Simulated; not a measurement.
# Geometry relaxation of LiRh12 (part 1 of 2)

The run: geometry relaxation of LiRh12 (slab, 13 atoms in the cell). Method and program: DFT PBE, scalar-relativistic, plane waves, PAW, PAW set soft_1, no spin polarisation.

The structure derives from an entry of the Crystallography Open Database. The input holds or restrains some coordinates. Forces given for the steps count only the free coordinates. Figures and captions count atoms from 1; the log counts them from 0 in places.

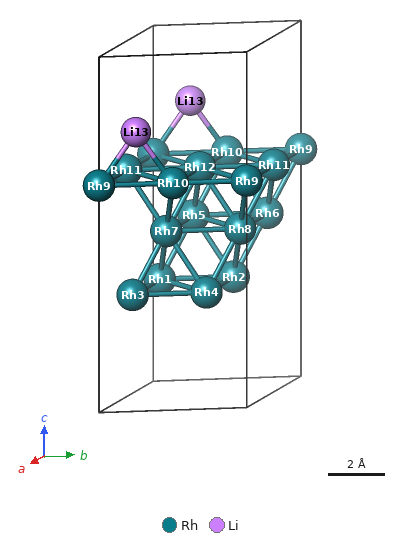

Fig. 1: The input geometry (ball-and-stick view of the cell of the calculation, with the vacuum cut short, seen slightly off an axis; atoms are numbered from 1 in the order of the input). An atom can appear more than once, as a periodic image.

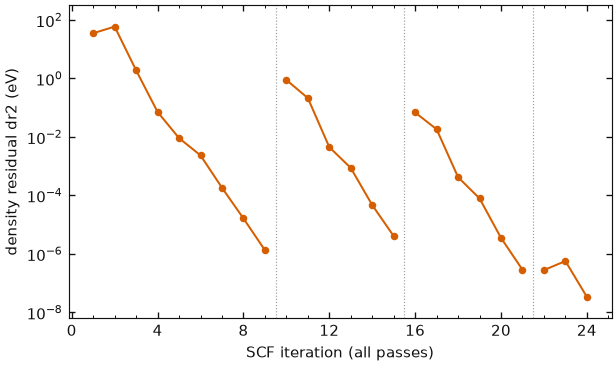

Fig. 2: Convergence of the self-consistent field: density residual dr2 against the SCF iteration. The dotted lines part the SCF passes of the relaxation: geometry steps, rejected trials and re-solves on a re-selected basis. The passes take 9, 6, 6 and 3 iterations.

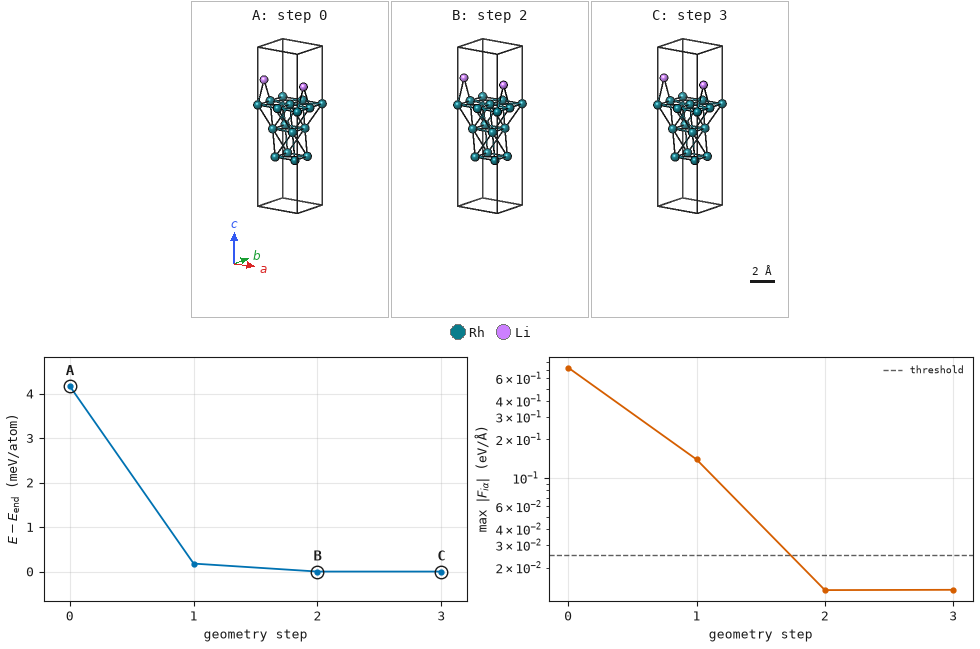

Fig. 3: Frames of the restrained relaxation (ball-and-stick view of the cell of the calculation, with the vacuum cut short, seen slightly off an axis) above the curves, on which the letters mark them (the first geometry is step 0 here and step 1 in the log).

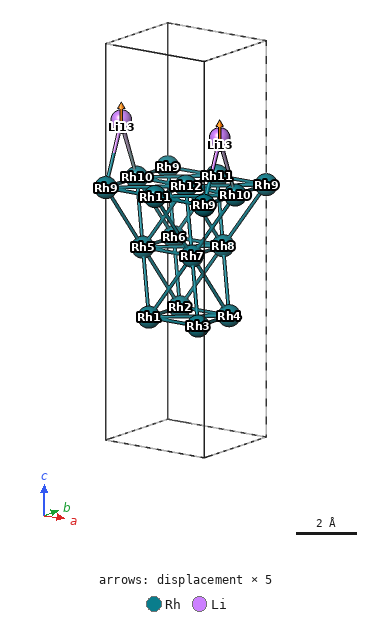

Fig. 4: Start (faint) and end (solid) with the displacements as orange arrows, magnified 5 times (ball-and-stick view of the cell of the calculation, with the vacuum cut short, seen slightly off an axis). The atom that moves furthest is Li13 (0.16 Å). Rh stays in place. The cell stays as it was. Among the contacts that change: Rh10–Li13 2.368 → 2.502 Å. Among the angles that change: Rh9–Li13–Rh10 69.7° → 65.5°. After 3 geometry steps the energy has fallen by 4.2 meV per atom. The largest force component goes from 0.73 to 0.013 eV/Å. (Atoms are counted from 1 in the order of the input.)

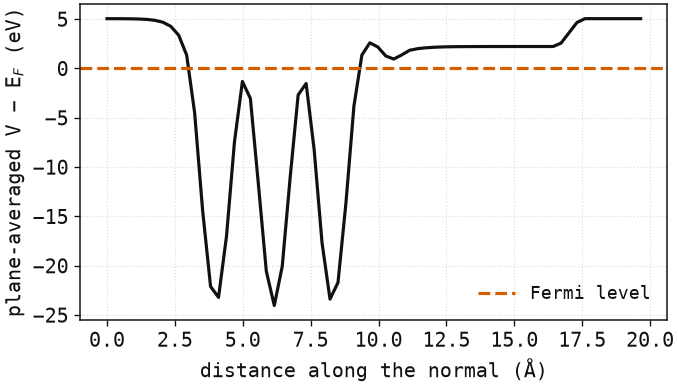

Fig. 5: Plane average of the electrostatic potential energy of an electron across the cell, from the Fermi level. The vacuum level lies 2.22 eV above the Fermi level on the upper side and 5.04 eV on the lower.

These pictures come from the run below.

**The input**
```yaml
crystal:
  lattice:
    - [5.4165863251, 0.0, 0.0]
    - [-2.7082931626, 4.6909013593, 0.0]
    - [0.0, 0.0, 19.796611923]
  atoms:
    - { symbol: Rh, position: [0.3333333333, 0.1666666667, 0.2020547766] }
    - { symbol: Rh, position: [0.3333333333, 0.6666666667, 0.2020547766] }
    - { symbol: Rh, position: [0.8333333333, 0.1666666667, 0.2020547766] }
    - { symbol: Rh, position: [0.8333333333, 0.6666666667, 0.2020547766] }
    - { symbol: Rh, position: [0.1666666667, 0.3333333333, 0.3106031937] }
    - { symbol: Rh, position: [0.1666666667, 0.8333333333, 0.3106031937] }
    - { symbol: Rh, position: [0.6666666667, 0.3333333333, 0.3106031937] }
    - { symbol: Rh, position: [0.6666666667, 0.8333333333, 0.3106031937] }
    - { symbol: Rh, position: [0.0, 0.0, 0.4190925172] }
    - { symbol: Rh, position: [0.0, 0.5, 0.4190925172] }
    - { symbol: Rh, position: [0.5, 0.0, 0.4190925172] }
    - { symbol: Rh, position: [0.5, 0.5, 0.4190925172] }
    - { symbol: Li, position: [0.0, 0.25, 0.517248148] }
basis:
  ecutwfc: 420
kpoints:
  mp_grid: { grid: [6, 6, 1] }
hamiltonian:
  xc: pbe
  pseudopotentials: { kind: paw, paw: { folder: soft_1 } }
scf:
  occupations: { method: gaussian, width: 0.1 }
output:
  forces: true
  eigenvalues: true
relax:
  adjacent_minimum: "off"
  f_tol: 0.025
  max_steps: 16
  constraints:
    - { sites: [0, 1, 2, 3, 4, 5, 6, 7, 8, 9, 10, 11] }
    - { sites: [12], fix: xy }
efield:
  axis: 3
  dipole_correction: true
  ramp_width: 0.04
```

Launch command:
```bash
dft run input.yaml --threads 4 --pin off --max-ram 12288MiB --backend cpu --events-out ev --progress --plain --runs-dir out
```

**Log**
```
Engine: dft, aarch64-unknown-linux-gnu
Pseudopotentials: kind: paw
Pseudopotential: Rh, paw, valence charge 17, recommended cutoff 420 eV (normal), [file]
Pseudopotential: Li, paw, valence charge 3, recommended cutoff 420 eV (normal), [file]
Functional definition: PBE
  parameter kappa = 0.804
  parameter beta = 0.06672455060314922
  exchange = pbe_x(kappa = kappa, mu = beta*pi^2/3)
  correlation = pbe_c(beta = beta)
Crystal: 13 atoms, lattice volume = 503.006 Å³
Basis set: ecut = 420 eV, 9733 PW (Γ), exchange–correlation on 80×80×270 points (8 copies of the dense FFT grid, shifted against one another)
Bands: 125, of which v1, the nominal top of the filled ones, is band 104 counted from 1 (103 counted from 0)
Symmetry: 2 space group operations
Space group: Cm (ITA 8), of the structure as read, at distance tolerance 8.0e-5 Å
k-points: 13 of 36 (time reversal used)
Non-local potential: Rh, projectors of the file, l = 0: 3, l = 1: 2, l = 2: 2, l = 3: 1
Non-local potential: Li, projectors of the file, l = 0: 3, l = 1: 2, l = 2: 1
PAW form: soft (Blöchl's): semilocal exchange-correlation on the pseudo side does not see the compensation charge
PAW one-centre angular grid: Rh, 590 points (default); XC on 64 Gauss nodes
PAW one-centre angular grid: Li, 110 points (default); XC on 96 Gauss nodes
Initial density: superposition of atomic densities (neutral atoms: chi_scale 0, normalization atom)
Initial wavefunctions: pseudopotential atomic-orbital guess
Functional: x = pbe(κ = 0.804, μ = 0.2195149727645171), c = pbe(β = 0.06672455060314922)
SCF iter   1: F=—  HF=-77040.182677 eV  |F-HF|=—  |Δ(HF+E_count)|=         —  Δρ=6.05e-2  dr2=3.53e1  ethr=3.10e-3  p=-0.000 e·Å  D=-4.03e-6 V/Å  ΔV_dip=0.00 eV  dr2_dipole=4.23e0  V_vac-E_F(+/−)=5.82/5.82 eV  ⟨swp⟩=8.0  Hψ=6900  notcnv=0  defer=13
efield: sawtooth ramp at fractional position 0.8397 (placed from the atoms, in the widest stretch of the axis that holds none; the zero of the levels goes with the place), width 0.0400; the density the first Hamiltonian is built on has a dipole p = -0.000 e·Å; the dipole correction subtracts the counter field D = -4.03e-6 V/Å, which shifts the + side's vacuum level by +0.00 eV against the − side's; the planar-averaged density in the ramp window peaks in size at 1.2e-5 e/Å³
preconditioner: auto → LDOS  [metal: Δε(μ)=0.056 eV  Ē_g=5.414 eV  σ=0.100 eV  W_gap=0.31  n_scr=110 (ndim 8)  ℏωp=17.3 eV  f_vac=0.572  D(μ)=11.09/eV (n_scr^D=66)  β→1.0]
SCF iter   2: F=—  HF=-77044.649987 eV  |F-HF|=—  |Δ(HF+E_count)|=    4.47e0  Δρ=7.93e-2  dr2=5.94e1  ethr=3.10e-3  p=0.381 e·Å  D=1.37e-1 V/Å  ΔV_dip=-2.72 eV  dr2_dipole=7.80e0  V_vac-E_F(+/−)=2.14/4.86 eV  ⟨swp⟩=3.5  Hψ=4261  notcnv=0  defer=117
SCF iter   3: F=—  HF=-77034.740810 eV  |F-HF|=—  |Δ(HF+E_count)|=    9.91e0  Δρ=1.63e-2  dr2=1.90e0  ethr=3.10e-3  p=0.320 e·Å  D=1.15e-1 V/Å  ΔV_dip=-2.28 eV  dr2_dipole=9.34e-2  V_vac-E_F(+/−)=2.93/5.21 eV  ⟨swp⟩=2.4  Hψ=3396  notcnv=0  defer=121
SCF iter   4: F=—  HF=-77034.351366 eV  |F-HF|=—  |Δ(HF+E_count)|=   3.89e-1  Δρ=3.65e-3  dr2=7.16e-2  ethr=9.18e-4  p=0.343 e·Å  D=1.24e-1 V/Å  ΔV_dip=-2.45 eV  dr2_dipole=1.06e-3  V_vac-E_F(+/−)=2.64/5.08 eV  ⟨swp⟩=3.2  Hψ=3818  notcnv=0  defer=117
SCF iter   5: F=—  HF=-77034.341723 eV  |F-HF|=—  |Δ(HF+E_count)|=   9.64e-3  Δρ=1.00e-3  dr2=9.11e-3  ethr=3.46e-5  p=0.351 e·Å  D=1.26e-1 V/Å  ΔV_dip=-2.50 eV  dr2_dipole=4.79e-4  V_vac-E_F(+/−)=2.59/5.09 eV  ⟨swp⟩=3.3  Hψ=3092  notcnv=0  defer=117
SCF iter   6: F=—  HF=-77034.342417 eV  |F-HF|=—  |Δ(HF+E_count)|=   6.94e-4  Δρ=4.07e-4  dr2=2.34e-3  ethr=4.40e-6  p=0.350 e·Å  D=1.26e-1 V/Å  ΔV_dip=-2.49 eV  dr2_dipole=9.15e-5  V_vac-E_F(+/−)=2.57/5.06 eV  ⟨swp⟩=2.5  Hψ=2414  notcnv=0  defer=117
SCF iter   7: F=—  HF=-77034.342321 eV  |F-HF|=—  |Δ(HF+E_count)|=   9.56e-5  Δρ=1.52e-4  dr2=1.83e-4  ethr=1.13e-6  p=0.351 e·Å  D=1.26e-1 V/Å  ΔV_dip=-2.50 eV  dr2_dipole=2.61e-5  V_vac-E_F(+/−)=2.56/5.06 eV  ⟨swp⟩=2.2  Hψ=2256  notcnv=0  defer=117
SCF iter   8: F=—  HF=-77034.342431 eV  |F-HF|=—  |Δ(HF+E_count)|=   1.10e-4  Δρ=4.98e-5  dr2=1.63e-5  ethr=8.84e-8  p=0.351 e·Å  D=1.26e-1 V/Å  ΔV_dip=-2.50 eV  dr2_dipole=2.08e-7  V_vac-E_F(+/−)=2.56/5.06 eV  ⟨swp⟩=2.2  Hψ=2213  notcnv=0  defer=117
SCF iter   9: F=-77034.342436 eV  HF=-77034.342435 eV  |F-HF|=1.49e-6  |Δ(HF+E_count)|=   3.79e-6  Δρ=1.72e-5  dr2=1.34e-6  ethr=7.55e-9  p=0.352 e·Å  D=1.26e-1 V/Å  ΔV_dip=-2.50 eV  dr2_dipole=7.47e-8  V_vac-E_F(+/−)=2.56/5.06 eV  ⟨swp⟩=14.5  Hψ=7671  notcnv=0
SCF 1 converged in 9 iterations: F = -77034.342436 eV  dr2 = 1.34e-6
  greatest PAW one-centre occupation: 1.000 electrons in one spin orbital (limit 2), on the Rh atom at site 4 (counted from 0), in its partial waves of l = 0
relax step   1: F+E_penalty+E_count = -77034.34243636 eV  Δ(F+E_penalty+E_count) = +0.000e0 eV  max|allowed force component| = 7.278e-1 eV/Å  Δτ_max = 0.0000 Å  (9 SCF iters, dr2 threshold 1.56e-5 eV, accepted)
Initial density: handed on by an earlier stage of this run
Initial wavefunctions: those handed on with the density
iter 1 solved again at ethr=4.43e-4 eV; its pass at ethr=3.10e-3 eV (dr2=9.17e-1 eV) is discarded
SCF iter   1: F=—  HF=-77034.405914 eV  |F-HF|=—  |Δ(HF+E_count)|=         —  Δρ=4.77e-3  dr2=8.90e-1  ethr=4.43e-4  p=0.352 e·Å  D=1.26e-1 V/Å  ΔV_dip=-2.50 eV  dr2_dipole=3.07e-1  V_vac-E_F(+/−)=2.53/5.04 eV  ⟨swp⟩=1.0  Hψ=4333  notcnv=0  defer=78
efield: sawtooth ramp at fractional position 0.8397 (handed on by an earlier solve), width 0.0400; the density the first Hamiltonian is built on has a dipole p = 0.352 e·Å; the dipole correction subtracts the counter field D = 1.26e-1 V/Å, which shifts the + side's vacuum level by -2.50 eV against the − side's; the planar-averaged density in the ramp window peaks in size at 1.1e-5 e/Å³
preconditioner: auto → LDOS  [metal: Δε(μ)=0.036 eV  Ē_g=4.909 eV  σ=0.100 eV  W_gap=0.20  n_scr=110 (ndim 8)  ℏωp=17.3 eV  f_vac=0.583  D(μ)=17.05/eV (n_scr^D=122)  β→1.0]
SCF iter   2: F=—  HF=-77034.397040 eV  |F-HF|=—  |Δ(HF+E_count)|=   8.87e-3  Δρ=2.45e-3  dr2=2.14e-1  ethr=4.30e-4  p=0.395 e·Å  D=1.42e-1 V/Å  ΔV_dip=-2.81 eV  dr2_dipole=8.06e-2  V_vac-E_F(+/−)=2.25/5.06 eV  ⟨swp⟩=2.2  Hψ=1597  notcnv=0  defer=78
SCF iter   3: F=—  HF=-77034.394236 eV  |F-HF|=—  |Δ(HF+E_count)|=   2.80e-3  Δρ=6.02e-4  dr2=4.48e-3  ethr=1.03e-4  p=0.383 e·Å  D=1.38e-1 V/Å  ΔV_dip=-2.73 eV  dr2_dipole=4.58e-4  V_vac-E_F(+/−)=2.32/5.05 eV  ⟨swp⟩=2.0  Hψ=1919  notcnv=0  defer=78
SCF iter   4: F=—  HF=-77034.394240 eV  |F-HF|=—  |Δ(HF+E_count)|=   4.46e-6  Δρ=2.50e-4  dr2=8.69e-4  ethr=2.16e-6  p=0.385 e·Å  D=1.39e-1 V/Å  ΔV_dip=-2.74 eV  dr2_dipole=6.36e-5  V_vac-E_F(+/−)=2.30/5.05 eV  ⟨swp⟩=3.1  Hψ=2608  notcnv=0  defer=99
SCF iter   5: F=—  HF=-77034.394289 eV  |F-HF|=—  |Δ(HF+E_count)|=   4.92e-5  Δρ=6.72e-5  dr2=4.67e-5  ethr=4.20e-7  p=0.386 e·Å  D=1.39e-1 V/Å  ΔV_dip=-2.75 eV  dr2_dipole=5.06e-6  V_vac-E_F(+/−)=2.30/5.05 eV  ⟨swp⟩=2.0  Hψ=2190  notcnv=0  defer=99
SCF iter   6: F=-77034.394304 eV  HF=-77034.394302 eV  |F-HF|=2.14e-6  |Δ(HF+E_count)|=   1.26e-5  Δρ=2.34e-5  dr2=4.06e-6  ethr=1.60e-8  p=0.386 e·Å  D=1.39e-1 V/Å  ΔV_dip=-2.75 eV  dr2_dipole=2.44e-9  V_vac-E_F(+/−)=2.30/5.05 eV  ⟨swp⟩=12.7  Hψ=7446  notcnv=0
SCF 2 converged in 6 iterations: F = -77034.394304 eV  dr2 = 4.06e-6
relax step   2: F+E_penalty+E_count = -77034.39430394 eV  Δ(F+E_penalty+E_count) = -5.187e-2 eV  max|allowed force component| = 1.397e-1 eV/Å  Δτ_max = 0.1229 Å  (6 SCF iters, dr2 threshold 3.31e-5 eV, accepted)
SCF iter   1: F=—  HF=-77034.396756 eV  |F-HF|=—  |Δ(HF+E_count)|=         —  Δρ=1.31e-3  dr2=6.85e-2  ethr=4.01e-4  p=0.386 e·Å  D=1.39e-1 V/Å  ΔV_dip=-2.75 eV  dr2_dipole=2.41e-2  V_vac-E_F(+/−)=2.29/5.04 eV  ⟨swp⟩=2.0  Hψ=2049  notcnv=0  defer=96
efield: sawtooth ramp at fractional position 0.8397 (handed on by an earlier solve), width 0.0400; the density the first Hamiltonian is built on has a dipole p = 0.386 e·Å; the dipole correction subtracts the counter field D = 1.39e-1 V/Å, which shifts the + side's vacuum level by -2.75 eV against the − side's; the planar-averaged density in the ramp window peaks in size at 1.2e-5 e/Å³
preconditioner: auto → LDOS  [metal: Δε(μ)=0.019 eV  Ē_g=4.879 eV  σ=0.100 eV  W_gap=0.11  n_scr=110 (ndim 8)  ℏωp=17.3 eV  f_vac=0.582  D(μ)=16.73/eV (n_scr^D=122)  β→1.0]
SCF iter   2: F=—  HF=-77034.396240 eV  |F-HF|=—  |Δ(HF+E_count)|=   5.15e-4  Δρ=6.80e-4  dr2=1.83e-2  ethr=3.31e-5  p=0.399 e·Å  D=1.44e-1 V/Å  ΔV_dip=-2.84 eV  dr2_dipole=7.09e-3  V_vac-E_F(+/−)=2.21/5.05 eV  ⟨swp⟩=1.4  Hψ=1886  notcnv=0  defer=99
SCF iter   3: F=—  HF=-77034.396060 eV  |F-HF|=—  |Δ(HF+E_count)|=   1.80e-4  Δρ=1.74e-4  dr2=4.19e-4  ethr=8.82e-6  p=0.395 e·Å  D=1.42e-1 V/Å  ΔV_dip=-2.82 eV  dr2_dipole=4.74e-5  V_vac-E_F(+/−)=2.23/5.05 eV  ⟨swp⟩=1.9  Hψ=1896  notcnv=0  defer=99
SCF iter   4: F=—  HF=-77034.396623 eV  |F-HF|=—  |Δ(HF+E_count)|=   5.63e-4  Δρ=7.39e-5  dr2=7.87e-5  ethr=2.02e-7  p=0.396 e·Å  D=1.42e-1 V/Å  ΔV_dip=-2.82 eV  dr2_dipole=7.10e-6  V_vac-E_F(+/−)=2.22/5.04 eV  ⟨swp⟩=3.1  Hψ=2656  notcnv=0  defer=99
SCF iter   5: F=—  HF=-77034.396631 eV  |F-HF|=—  |Δ(HF+E_count)|=   8.35e-6  Δρ=1.80e-5  dr2=3.51e-6  ethr=3.80e-8  p=0.396 e·Å  D=1.43e-1 V/Å  ΔV_dip=-2.82 eV  dr2_dipole=4.30e-7  V_vac-E_F(+/−)=2.22/5.04 eV  ⟨swp⟩=2.0  Hψ=2220  notcnv=0  defer=99
SCF iter   6: F=-77034.396634 eV  HF=-77034.396633 eV  |F-HF|=4.75e-7  |Δ(HF+E_count)|=   1.85e-6  Δρ=6.59e-6  dr2=2.86e-7  ethr=5.90e-10  p=0.396 e·Å  D=1.43e-1 V/Å  ΔV_dip=-2.82 eV  dr2_dipole=1.49e-10  V_vac-E_F(+/−)=2.22/5.04 eV  ⟨swp⟩=12.0  Hψ=7246  notcnv=0
SCF 3 converged in 6 iterations: F = -77034.396634 eV  dr2 = 2.86e-7
relax step   3: F+E_penalty+E_count = -77034.39663366 eV  Δ(F+E_penalty+E_count) = -2.330e-3 eV  max|allowed force component| = 1.334e-2 eV/Å  Δτ_max = 0.0375 Å  (6 SCF iters, dr2 threshold 1.22e-6 eV, accepted)
iter 1 solved again at ethr=1.34e-10 eV; its pass at ethr=3.10e-3 eV (dr2=2.78e-7 eV) is discarded
```

Cost: the PBE relaxation behind this (13 atoms in its input) took 2.3 min (wall time) on 4 threads of Arm Neoverse N1, with a peak memory of 1.7 GiB. The host was shared, so the time is rough. The program was a development build.
